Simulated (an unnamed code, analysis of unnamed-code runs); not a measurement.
# Charge state 0 of K_Ba in Ba2ZnF6 (I4/mmm)

Wanted: the geometry of K_Ba at charge 0 in Ba2ZnF6 (I4/mmm), and the states that it brings. We take a cell of 54 host atoms with 1 Ba taken out and 1 K put in.

Program: the unnamed code. Level of theory: plane-wave PAW DFT, PBEsol; relaxation and single points of a defect supercell. Results are calculated unless marked as measured.

## (1) Starting point

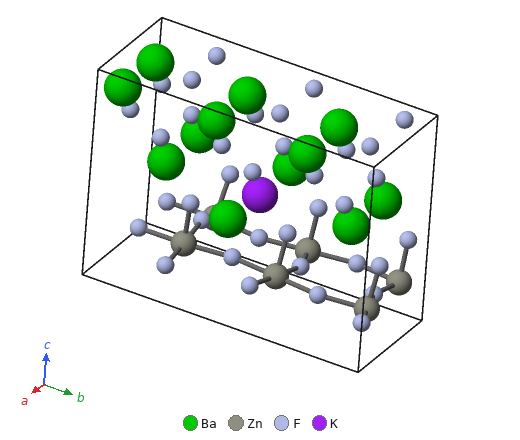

The cell as given, slightly off an axis (barium green, zinc grey, fluorine light blue, potassium purple). Some periodic images of atoms are drawn too.

The cell holds 54 atoms: 11 Ba, 6 Zn, 36 F and 1 K. Cell: a = 8.216 Å, b = 12.323 Å, c = 8.441 Å, α = 104.1°, β = 104.1°, γ = 90.0°. It derives from Ba2ZnF6 (space group I4/mmm). Nearest the centre at fractional (0.571, 0.385, 0.296): K38 at 0.00 Å, F34 at 2.57 Å, F43 at 2.58 Å, F17 at 2.59 Å, F44 at 2.60 Å, F36 at 2.81 Å, F13 at 2.89 Å, F42 at 2.92 Å.

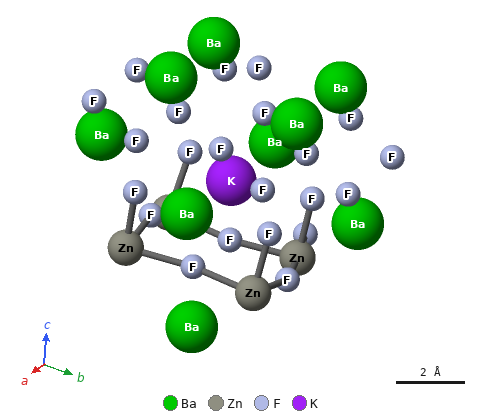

The atoms within 5 Å of the centre.

The host's dielectric constants go in as inputs: (2.72, 2.72, 2.66) for the electrons alone, (22.51, 22.51, 20.31) with the ions, from a response run on this crystal (DFPT, PBEsol) at that run's own cell.

The cell's shortest repeat is 8.2 Å. The defect is built on the structure that the defect-free cell relaxes to from random displacements, which lies below the symmetric one at these k-points.

The run is spin-polarised, with the moment locked to 1 μB.

## (2) Relaxing the atoms, PBEsol

Each atom starts 0.05 Å or so off its site in a random direction. Forces are taken at the zone centre alone. The electron count is odd, so at least one spin is unpaired; this run locks the moment at 1 μB.

Contents of q0_M1.relax_smeared/input.yaml:

```yaml
crystal:
  lattice:
    - [0.0, -8.21559587, 0.0]
    - [12.32339381, 0.0, 0.0]
    - [-2.05389897, 2.05389897, 7.92570126]
  atoms:
    - { symbol: Ba, position: [0.42395473, 0.28272228, 0.69474323] }
    - { symbol: Ba, position: [0.07714702, 0.05167193, 0.30799799] }
    - { symbol: Zn, position: [0.25452557, 0.1666222, -0.00010647] }
    - { symbol: F, position: [0.2668996, 0.21041729, 0.23666752] }
    - { symbol: F, position: [0.22267827, 0.12136423, 0.75998073] }
    - { symbol: F, position: [0.28542775, -0.00079468, 0.00690804] }
    - { symbol: F, position: [0.12389019, 0.25236777, 0.51293648] }
    - { symbol: F, position: [0.37592177, 0.0823624, 0.49175507] }
    - { symbol: F, position: [-0.01222451, 0.15887785, -0.04889434] }
    - { symbol: Ba, position: [0.42386805, 0.61534048, 0.6966615] }
    - { symbol: Ba, position: [0.07279649, 0.38424565, 0.30552644] }
    - { symbol: Zn, position: [0.24713371, 0.50122883, -0.00195162] }
    - { symbol: F, position: [0.31161117, 0.54081328, 0.24074714] }
    - { symbol: F, position: [0.18718903, 0.46601067, 0.75567711] }
    - { symbol: F, position: [0.28476724, 0.33353257, -0.00979315] }
    - { symbol: F, position: [0.12547869, 0.58405018, 0.4977165] }
    - { symbol: F, position: [0.374047, 0.41591205, 0.49790831] }
    - { symbol: F, position: [-0.00024535, 0.46449229, 0.0005078] }
    - { symbol: Ba, position: [0.4261571, 0.94962831, 0.69704093] }
    - { symbol: Ba, position: [0.07730203, 0.71731847, 0.30222717] }
    - { symbol: Zn, position: [0.24932545, 0.83206423, 0.00174033] }
    - { symbol: F, position: [0.32202855, 0.86815471, 0.24432917] }
    - { symbol: F, position: [0.18300761, 0.79323606, 0.7589177] }
    - { symbol: F, position: [0.19318314, 0.66708574, 0.00055415] }
    - { symbol: F, position: [0.12431915, 0.91564597, 0.49929388] }
    - { symbol: F, position: [0.37666453, 0.75042183, 0.50330202] }
    - { symbol: F, position: [0.00359752, 0.87000903, 0.01275485] }
    - { symbol: Ba, position: [0.91802041, 0.28488575, 0.69845747] }
    - { symbol: Ba, position: [0.57844666, 0.04710239, 0.29926834] }
    - { symbol: Zn, position: [0.74539291, 0.16661704, -0.00031576] }
    - { symbol: F, position: [0.84782175, 0.20118279, 0.23755999] }
    - { symbol: F, position: [0.66031691, 0.13279489, 0.75895019] }
    - { symbol: F, position: [0.71318561, -0.0033177, -0.0129484] }
    - { symbol: F, position: [0.62233623, 0.24824337, 0.48638889] }
    - { symbol: F, position: [0.87673651, 0.08439743, 0.5096113] }
    - { symbol: F, position: [0.51508751, 0.17600776, 0.06031722] }
    - { symbol: Ba, position: [0.92345722, 0.61585519, 0.69486812] }
    - { symbol: K, position: [0.57067472, 0.38536594, 0.29582898] }
    - { symbol: Zn, position: [0.75174999, 0.50167545, 0.00126451] }
    - { symbol: F, position: [0.80886557, 0.54329649, 0.24400094] }
    - { symbol: F, position: [0.68837906, 0.45883582, 0.75796678] }
    - { symbol: F, position: [0.71804816, 0.33576938, 0.00638044] }
    - { symbol: F, position: [0.62283689, 0.58290754, 0.49883997] }
    - { symbol: F, position: [0.86997494, 0.41615303, 0.4977314] }
    - { symbol: F, position: [0.49993032, 0.5332278, -0.00025274] }
    - { symbol: Ba, position: [0.92763981, 0.94781225, 0.70127805] }
    - { symbol: Ba, position: [0.57672162, 0.71776247, 0.3042902] }
    - { symbol: Zn, position: [0.75234437, 0.83165452, -0.00089764] }
    - { symbol: F, position: [0.80137653, 0.87540197, 0.2416708] }
    - { symbol: F, position: [0.69923223, 0.7879788, 0.7568153] }
    - { symbol: F, position: [0.80646433, 0.66671515, 0.00248241] }
    - { symbol: F, position: [0.62995315, 0.91741003, 0.50558753] }
    - { symbol: F, position: [0.87585913, 0.75022853, 0.49913601] }
    - { symbol: F, position: [0.49869596, 0.79923431, -0.00942876] }
  host:
    repeats: [1, 1, 1]
    atoms:
      - { symbol: Ba, position: [0.42395473, 0.28272228, 0.69474323] }
      - { symbol: Ba, position: [0.07714702, 0.05167193, 0.30799799] }
      # ... 52 more atoms of the perfect host
basis:
  ecutwfc: 420
  xc_grid: 2
hamiltonian:
  xc: pbesol
  pseudopotentials: { kind: paw, paw: { folder: soft_1 }, xc_functional: pbe }
kpoints:
  mp_grid: { grid: [1, 1, 1] }
magnetization:
  spin_polarized: true
  initial_magnetization: 1
  spin_locking: { lock_magnetization: hard }
scf:
  occupations: { method: fermi_dirac, width: 0.01 }
  max_iter: 80
output:
  forces: true
  charged_corrections:
    epsilon: [2.72, 2.72, 2.66]
    static_epsilon: [22.51, 22.51, 20.31]
    defect_position: [0.570675, 0.385366, 0.295829]
relax:
  f_tol: 0.01
  max_steps: 80
  random_displacement: { amplitude: 0.05, seed: 6731 }
checkpoint:
  write: "../q0_M1.relax_smeared.run"
  compress: false
  write_wavefunctions: true
  write_every: 100000
```

Run with:

```bash
> dft run input.yaml --threads 4 --pin off --max-ram 7536MiB --backend cpu --events-out ev --progress --plain --runs-dir out
```

Numbers of over 12 decimals in the logs are rounded to 6 here.

The program printed:

```text
[... repeated set-up lines and file paths are left out, and long positions are rounded to six places ...]
Engine: dft, aarch64-unknown-linux-gnu
Pseudopotentials: kind: paw
Pseudopotential: Ba, paw, valence charge 10, recommended cutoff 420 eV (normal), soft_1/Ba.paw
Pseudopotential: Zn, paw, valence charge 12, recommended cutoff 420 eV (normal), soft_1/Zn.paw
Pseudopotential: F, paw, valence charge 7, recommended cutoff 420 eV (normal), soft_1/F.paw
Pseudopotential: K, paw, valence charge 9, recommended cutoff 420 eV (normal), soft_1/K.paw
Functional definition: PBEsol
  exchange = pbesol_x
  correlation = pbesol_c
Crystal: 54 atoms, lattice volume = 802.430 Å³
Basis set: ecut = 420 eV, 15695 PW (Γ), exchange–correlation on 120×180×120 points (8 copies of the dense FFT grid, shifted against one another)
Bands: 276, of which v1, the nominal top of the filled ones, is band 222 counted from 1 (221 counted from 0)
Symmetry: 1 space group operations
k-points: 1
Non-local potential: Ba, projectors of the file, l = 0: 3, l = 1: 2, l = 2: 2, l = 3: 2
Non-local potential: Zn, projectors of the file, l = 0: 2, l = 1: 2, l = 2: 3, l = 3: 1
Non-local potential: F, projectors of the file, l = 0: 2, l = 1: 2, l = 2: 1
Non-local potential: K, projectors of the file, l = 0: 3, l = 1: 2, l = 2: 2
PAW form: soft (Blöchl's): semilocal exchange-correlation on the pseudo side does not see the compensation charge
PAW frozen core: Ba, regenerated for the run's functional, and the local potential with it (the file was generated under x = pbe(κ = 0.804, μ = 0.219515), c = pbe(β = 0.066725))
PAW frozen core: Zn, regenerated for the run's functional, and the local potential with it (the file was generated under x = pbe(κ = 0.804, μ = 0.219515), c = pbe(β = 0.066725))
PAW frozen core: F, regenerated for the run's functional, and the local potential with it (the file was generated under x = pbe(κ = 0.804, μ = 0.219515), c = pbe(β = 0.066725))
PAW frozen core: K, regenerated for the run's functional, and the local potential with it (the file was generated under x = pbe(κ = 0.804, μ = 0.219515), c = pbe(β = 0.066725))
PAW one-centre angular grid: Ba, 194 points (default); XC on 64 Gauss nodes
PAW one-centre angular grid: Zn, 590 points (default); XC on 64 Gauss nodes
PAW one-centre angular grid: F, 110 points (default); XC on 64 Gauss nodes
PAW one-centre angular grid: K, 110 points (default); XC on 64 Gauss nodes
Initial density: superposition of atomic densities (chi_scale 0.1, normalization cell, long waves kept (reshape's long-wave potential 0.22 eV rms))
Starting moments: Σ|m| = 1 μB on 54 of 54 sites
Initial wavefunctions: pseudopotential atomic-orbital guess
Functional: x = pbesol(κ = 0.804, μ = 0.123457), c = pbesol(β = 0.046)
SCF iter   1: F=—  HF=-114642.869963 eV  |F-HF|=—  |Δ(HF+E_count)|=         —  Δρ=9.09e-2 (↑8.74e-2 ↓9.09e-2)  dr2=2.11e2  dr2_m=4.75e-1  M=1.000 μB ∫|m|=1.085 μB  β_m=0.30  ethr=3.10e-3  ⟨swp⟩=8.0  Hψ=2570  notcnv=0  defer=81
preconditioner: auto → Resta (q_TF=auto, 2.471 Å⁻¹)  ε∞=5.0  [insulator: Δε(μ)=0.110 eV  Ē_g=13.460 eV  σ=0.010 eV  W_gap=0.99  n_scr=202 (ndim 8)  ℏωp=26.8 eV  f_vac=0.000  D(μ)=0.82/eV (n_scr^D=0)  ε∞_Penn≈5.0]
spin=Collinear: Resta preconditioning applied to the charge; magnetization (m = ρ↑ − ρ↓) channel mixes plain (no charge-response kernel on spin).
SCF iter   2: F=—  HF=-114594.895884 eV  |F-HF|=—  |Δ(HF+E_count)|=    4.80e1  Δρ=3.15e-2 (↑2.86e-2 ↓3.15e-2)  dr2=3.61e1  dr2_m=3.06e-1  M=1.000 μB ∫|m|=1.110 μB  β_m=0.36  ethr=3.10e-3  ⟨swp⟩=4.0  Hψ=1294  notcnv=0  defer=98
SCF iter   3: F=—  HF=-114586.590737 eV  |F-HF|=—  |Δ(HF+E_count)|=    8.31e0  Δρ=2.11e-2 (↑1.34e-2 ↓2.11e-2)  dr2=1.29e1  dr2_m=4.70e-1  M=1.000 μB ∫|m|=1.154 μB  β_m=0.47  ethr=3.10e-3  ⟨swp⟩=5.0  Hψ=1119  notcnv=0  defer=96
SCF iter   4: F=—  HF=-114584.322301 eV  |F-HF|=—  |Δ(HF+E_count)|=    2.27e0  Δρ=1.70e-2 (↑8.55e-3 ↓1.70e-2)  dr2=6.62e0  dr2_m=3.00e-1  M=1.000 μB ∫|m|=1.138 μB  β_m=0.49  ethr=2.90e-3  ⟨swp⟩=3.0  Hψ=930  notcnv=0  defer=98
SCF iter   5: F=—  HF=-114582.861007 eV  |F-HF|=—  |Δ(HF+E_count)|=    1.46e0  Δρ=2.00e-2 (↑4.54e-3 ↓2.00e-2)  dr2=4.88e0  dr2_m=6.84e-1  M=1.000 μB ∫|m|=1.197 μB  β_m=0.52  ethr=1.49e-3  ⟨swp⟩=7.0  Hψ=931  notcnv=0  defer=100
SCF iter   6: F=—  HF=-114582.793635 eV  |F-HF|=—  |Δ(HF+E_count)|=   6.74e-2  Δρ=1.20e-2 (↑4.21e-3 ↓1.20e-2)  dr2=1.83e0  dr2_m=1.68e-1  M=1.000 μB ∫|m|=1.132 μB  β_m=0.46  ethr=1.10e-3  ⟨swp⟩=7.0  Hψ=1257  notcnv=0  defer=98
SCF iter   7: F=—  HF=-114582.600441 eV  |F-HF|=—  |Δ(HF+E_count)|=   1.93e-1  Δρ=1.21e-2 (↑2.23e-3 ↓1.21e-2)  dr2=1.66e0  dr2_m=2.54e-1  M=1.000 μB ∫|m|=1.154 μB  β_m=0.49  ethr=4.12e-4  ⟨swp⟩=4.5  Hψ=842  notcnv=0  defer=98
SCF iter   8: F=—  HF=-114582.512907 eV  |F-HF|=—  |Δ(HF+E_count)|=   8.75e-2  Δρ=7.88e-3 (↑1.50e-3 ↓7.88e-3)  dr2=6.67e-1  dr2_m=1.03e-1  M=1.000 μB ∫|m|=1.126 μB  β_m=0.44  ethr=3.75e-4  ⟨swp⟩=4.5  Hψ=568  notcnv=0  defer=98
SCF iter   9: F=—  HF=-114582.568565 eV  |F-HF|=—  |Δ(HF+E_count)|=   5.57e-2  Δρ=1.32e-2 (↑9.76e-4 ↓1.32e-2)  dr2=1.91e0  dr2_m=3.22e-1  M=1.000 μB ∫|m|=1.160 μB  β_m=0.39  ethr=1.51e-4  ⟨swp⟩=4.0  Hψ=836  notcnv=0  defer=98  recentre
SCF iter  10: F=—  HF=-114582.497082 eV  |F-HF|=—  |Δ(HF+E_count)|=   7.15e-2  Δρ=7.70e-3 (↑9.39e-4 ↓7.70e-3)  dr2=6.11e-1  dr2_m=1.09e-1  M=1.000 μB ∫|m|=1.125 μB  β_m=0.34  ethr=1.51e-4  ⟨swp⟩=4.0  Hψ=478  notcnv=0  defer=98
SCF iter  11: F=—  HF=-114582.475599 eV  |F-HF|=—  |Δ(HF+E_count)|=   2.15e-2  Δρ=3.41e-3 (↑5.96e-4 ↓3.41e-3)  dr2=1.32e-1  dr2_m=2.15e-2  M=1.000 μB ∫|m|=1.117 μB  β_m=0.40  ethr=1.38e-4  ⟨swp⟩=3.0  Hψ=647  notcnv=0  defer=98
SCF iter  12: F=—  HF=-114582.464264 eV  |F-HF|=—  |Δ(HF+E_count)|=   1.13e-2  Δρ=3.56e-3 (↑4.74e-4 ↓3.56e-3)  dr2=1.55e-1  dr2_m=2.31e-2  M=1.000 μB ∫|m|=1.113 μB  β_m=0.39  ethr=2.98e-5  ⟨swp⟩=5.5  Hψ=622  notcnv=0  defer=98
SCF iter  13: F=—  HF=-114582.469620 eV  |F-HF|=—  |Δ(HF+E_count)|=   5.36e-3  Δρ=7.11e-3 (↑1.95e-4 ↓7.11e-3)  dr2=5.52e-1  dr2_m=9.26e-2  M=1.000 μB ∫|m|=1.124 μB  β_m=0.69  ethr=2.98e-5  ⟨swp⟩=6.0  Hψ=484  notcnv=0  defer=98  recentre
SCF iter  14: F=—  HF=-114582.463011 eV  |F-HF|=—  |Δ(HF+E_count)|=   6.61e-3  Δρ=2.84e-3 (↑2.07e-4 ↓2.84e-3)  dr2=1.01e-1  dr2_m=1.45e-2  M=1.000 μB ∫|m|=1.111 μB  β_m=0.54  ethr=2.98e-5  ⟨swp⟩=4.5  Hψ=565  notcnv=0  defer=98
SCF iter  15: F=—  HF=-114582.461169 eV  |F-HF|=—  |Δ(HF+E_count)|=   1.84e-3  Δρ=4.20e-4 (↑1.45e-4 ↓4.20e-4)  dr2=2.09e-3  dr2_m=2.11e-4  M=1.000 μB ∫|m|=1.109 μB  β_m=0.47  ethr=2.27e-5  ⟨swp⟩=3.5  Hψ=556  notcnv=0  defer=98
[...]
SCF iter  13: F=—  HF=-114583.171843 eV  |F-HF|=—  |Δ(HF+E_count)|=   2.39e-8  Δρ=3.69e-6 (↑1.41e-6 ↓3.69e-6)  dr2=4.80e-7  dr2_m=2.02e-8  M=1.000 μB ∫|m|=1.113 μB  β_m=0.31  ethr=2.43e-10  ⟨swp⟩=1.0  Hψ=460  notcnv=0  defer=92
SCF iter  14: F=—  HF=-114583.171843 eV  |F-HF|=—  |Δ(HF+E_count)|=   1.77e-8  Δρ=3.87e-6 (↑1.01e-6 ↓3.87e-6)  dr2=1.81e-7  dr2_m=2.51e-8  M=1.000 μB ∫|m|=1.113 μB  β_m=0.64  ethr=1.08e-10  ⟨swp⟩=1.0  Hψ=460  notcnv=0  defer=92
SCF iter  15: F=—  HF=-114583.171843 eV  |F-HF|=—  |Δ(HF+E_count)|=   6.65e-8  Δρ=2.21e-5 (↑6.92e-7 ↓2.21e-5)  dr2=5.50e-6  dr2_m=8.75e-7  M=1.000 μB ∫|m|=1.113 μB  β_m=0.38  ethr=2.26e-11  ⟨swp⟩=3.0  Hψ=1279  notcnv=0  recentre
SCF iter  16: F=—  HF=-114583.171843 eV  |F-HF|=—  |Δ(HF+E_count)|=   7.20e-8  Δρ=2.34e-6 (↑5.95e-7 ↓2.34e-6)  dr2=1.11e-7  dr2_m=8.72e-9  M=1.000 μB ∫|m|=1.113 μB  β_m=0.34  ethr=4.08e-11  ⟨swp⟩=2.0  Hψ=712  notcnv=0  defer=92
iter 17 did not close the SCF: its close was put off for a magnetic moment that had not settled (scf_convergence_deferred on its scf_iter line)
SCF iter  17: F=-114583.171843 eV  HF=-114583.171843 eV  |F-HF|=5.20e-8  |Δ(HF+E_count)|=   1.70e-9  Δρ=1.86e-6 (↑4.26e-7 ↓1.86e-6)  dr2=6.17e-8  dr2_m=6.26e-9  M=1.000 μB ∫|m|=1.113 μB  β_m=0.61  ethr=2.26e-11  ⟨swp⟩=2.0  Hψ=1004  notcnv=0
SCF iter  18: F=—  HF=-114583.171843 eV  |F-HF|=—  |Δ(HF+E_count)|=  7.13e-10  Δρ=3.51e-6 (↑2.94e-7 ↓3.51e-6)  dr2=1.83e-7  dr2_m=2.13e-8  M=1.000 μB ∫|m|=1.113 μB  β_m=0.43  ethr=1.39e-11  ⟨swp⟩=1.0  Hψ=460  notcnv=0  defer=92  recentre
iter 19 did not close the SCF: its close was put off for a magnetic moment that had not settled (scf_convergence_deferred on its scf_iter line)
SCF iter  19: F=-114583.171843 eV  HF=-114583.171843 eV  |F-HF|=8.32e-9  |Δ(HF+E_count)|=   2.82e-9  Δρ=5.76e-7 (↑2.48e-7 ↓5.76e-7)  dr2=1.14e-8  dr2_m=4.59e-10  M=1.000 μB ∫|m|=1.113 μB  β_m=0.43  ethr=1.39e-11  ⟨swp⟩=2.0  Hψ=1274  notcnv=0
iter 20 did not close the SCF: its close was put off for a magnetic moment that had not settled (scf_convergence_deferred on its scf_iter line)
SCF iter  20: F=-114583.171843 eV  HF=-114583.171843 eV  |F-HF|=1.27e-8  |Δ(HF+E_count)|=   1.28e-9  Δρ=7.55e-7 (↑1.90e-7 ↓7.55e-7)  dr2=1.45e-8  dr2_m=9.24e-10  M=1.000 μB ∫|m|=1.113 μB  β_m=0.47  ethr=2.56e-12  ⟨swp⟩=1.0  Hψ=1222  notcnv=0
iter 21 did not close the SCF: its close was put off for a magnetic moment that had not settled (scf_convergence_deferred on its scf_iter line)
SCF iter  21: F=-114583.171843 eV  HF=-114583.171843 eV  |F-HF|=2.63e-8  |Δ(HF+E_count)|=  1.75e-10  Δρ=1.52e-6 (↑1.68e-7 ↓1.52e-6)  dr2=2.81e-8  dr2_m=3.97e-9  M=1.000 μB ∫|m|=1.113 μB  β_m=0.34  ethr=2.56e-12  ⟨swp⟩=1.0  Hψ=1269  notcnv=0  recentre
iter 22 did not close the SCF: its close was put off for a magnetic moment that had not settled (scf_convergence_deferred on its scf_iter line)
SCF iter  22: F=-114583.171843 eV  HF=-114583.171843 eV  |F-HF|=2.65e-8  |Δ(HF+E_count)|=  3.20e-10  Δρ=1.24e-6 (↑1.36e-7 ↓1.24e-6)  dr2=2.82e-8  dr2_m=2.59e-9  M=1.000 μB ∫|m|=1.113 μB  β_m=0.18  ethr=2.56e-12  ⟨swp⟩=1.0  Hψ=1271  notcnv=0
SCF iter  23: F=-114583.171843 eV  HF=-114583.171843 eV  |F-HF|=5.44e-9  |Δ(HF+E_count)|=  6.11e-10  Δρ=4.71e-7 (↑9.80e-8 ↓4.71e-7)  dr2=6.08e-9  dr2_m=3.63e-10  M=1.000 μB ∫|m|=1.113 μB  ethr=2.56e-12  ⟨swp⟩=1.0  Hψ=1020  notcnv=0
SCF 9 converged in 23 iterations: F = -114583.171843 eV  dr2 = 6.08e-9
relax step   9: F+E_penalty+E_count = -114583.17184287 eV  Δ(F+E_penalty+E_count) = -7.161e-5 eV  max|allowed force component| = 5.898e-3 eV/Å  Δτ_max = 0.0110 Å  (23 SCF iters, accepted)
NSCF: frozen V_eff on 1 k-points
the band table was solved once a step of the walk had ended and its energy, with any forces and stress, was formed, with the checks that follow a solve (2239 applications of the Hamiltonian). They found nothing against the state; [...]
SCF converged after 23 iterations
Stability checked in part: among states of this total moment the steps that led to this state did not find it unstable. No probe was made; neither looks for a lower state of another moment (fixed_total_moment; see scf.lower_state_search)
Magnetization: 1.0000 μB (222.0000 up, 221.0000 down)
Absolute magnetization: 1.1079 μB (∫|ρ↑−ρ↓|, with the PAW one-centre terms)
Spin contamination: 0.0004 ħ² per cell (⟨S²⟩ above its minimum at these occupations)
Per-site moments (μB) at R_I (Å): [(-6.73292790179523e-5, 1.041910), (-6.435873234434449e-5, 1.061257), (0.066048, 0.779988), [... 51 left out ...]
Free energy (F): -114583.171843 eV
Harris-Foulkes:  -114583.171843 eV  (|F-HF|=5.44e-9)
Internal energy: -114583.157134 eV  (E = F + TS)
E sigma→0 (E₀):  -114583.164488 eV
Entropy (-TS):   -0.014709 eV (-0.272 meV/atom)
Fermi energy:    5.136608 (↑ 7.629250, ↓ 5.136608) eV
--- Per-component energies (eV) ---
  E_band       = -1058.836401
  E_kinetic    = 9999.319782
  E_local      = -37912.001997  (includes V_loc(G=0)·N_el)
  E_nonlocal   = 9166.543572
  E_hartree    = 14379.679315
  E_xc         = -5505.166984
  E_vxc        = -5422.546932  (∫ρ·V_xc dr)
  E_paw        = -75276.096219  (= ΣΔE_a)
  E_vpaw       = -5649.532583  (= ΣTr[D̂ρ^β])
  E_aug_tail   = 0.023346  (compensation charges beyond the density's cutoff)
  E_ewald      = -29443.543718
  E_core_change = 8.085769  (= ΣΔE_core)
  E_smearing   = -0.014709  (= −TS)
  E_closure    = -0.000000  (closes the sum)
  Σ components = -114583.171843   (vs F -114583.171843, Δ=0.00e0)
--- Forces (eV/Å), atoms counted from 1 ---
  atom   1  Ba     0.00113874     0.00003721    -0.00015356
  atom   2  Ba     0.00051541    -0.00212369     0.00090422
  [... 10 atoms left out ...]
  atom  13  F      0.00127271     0.00118285    -0.00181119
  [... 1 atom left out ...]
  atom  15  F      0.00151575    -0.00040163     0.00185089
  [... 1 atom left out ...]
  atom  17  F     -0.00060327     0.00295019     0.00092334
  [... 16 atoms left out ...]
  atom  34  F     -0.00002707    -0.00011471     0.00174888
  [... 1 atom left out ...]
  atom  36  F     -0.00162219     0.00062999    -0.00037097
  [... 1 atom left out ...]
  atom  38  K      0.00083591    -0.00067307    -0.00073992
  [... 1 atom left out ...]
  atom  40  F      0.00125549    -0.00082326    -0.00227154
  [... 1 atom left out ...]
  atom  42  F      0.00083785     0.00077424    -0.00080619
  atom  43  F      0.00589777     0.00005713     0.00048226
  atom  44  F     -0.00153311    -0.00193687     0.00075047
  [... 10 atoms left out ...]
  max |Σ_I F_I| component: 3.40e-6 eV/Å
--- Band table (eV) ---
  k-point 0 ↑: bands = ["-20.8986", "-18.7831", "-18.6379", "-18.5913", [... 268 left out ...] "15.1475", "15.1692", "15.2114", "15.2539"]
  k-point 0 ↓: bands = ["-20.8986", "-18.7819", "-18.6373", "-18.5906", [... 268 left out ...] "15.1544", "15.1753", "15.2146", "15.2568"]
--- Relaxed structure (9 steps of the walk, 9 accepted, 0 SCFs on fresh bases) ---
  F+E_penalty+E_count = -114583.17184287 eV   max|allowed force component| = 5.898e-3 eV/Å
  atoms:
    - { symbol: Ba, position: [0.425580, 0.282381, 0.691723] }
    - { symbol: Ba, position: [0.074199, 0.050586, 0.301621] }
    [... 10 atoms left out ...]
    - { symbol: F, position: [0.283087, 0.548463, 0.236269] }
    [... 1 atom left out ...]
    - { symbol: F, position: [0.217124, 0.332140, 0.000978] }
    [... 1 atom left out ...]
    - { symbol: F, position: [0.368271, 0.415600, 0.497240] }
    [... 16 atoms left out ...]
    - { symbol: F, position: [0.628599, 0.245901, 0.505728] }
    [... 1 atom left out ...]
    - { symbol: F, position: [0.499984, 0.190123, 0.002057] }
    [... 1 atom left out ...]
    - { symbol: K, position: [0.582911, 0.384581, 0.314458] }
    [... 1 atom left out ...]
    - { symbol: F, position: [0.833846, 0.543106, 0.235605] }
    [... 1 atom left out ...]
    - { symbol: F, position: [0.774721, 0.330376, -0.010461] }
    - { symbol: F, position: [0.625668, 0.588273, 0.502138] }
    - { symbol: F, position: [0.887855, 0.419510, 0.516441] }
    [... 10 atoms left out ...]
```

Run time: 5.4 min. Hardware: 4 threads of Arm Neoverse N1, shared host; peak memory 1.7 GiB; 21 min of CPU time.

[end of part 1 of 3]

[Logs are printed without paths, hosts, clocks, repeated set-up lines and the standing remarks that a program may print on its own settings, such as how far it seeks lower states.]

[Hosts, paths, dates, database ids (printed as entryN), source tags and the programs' standing remarks are cut or masked in the printed files.]

[A defect's name tells the site on which it was built; relaxed atoms can leave that site.]

[For some hosts the program warned that the k-mesh of the response run may be too coarse for force constants and the static dielectric constant; such warnings are not shown here.]
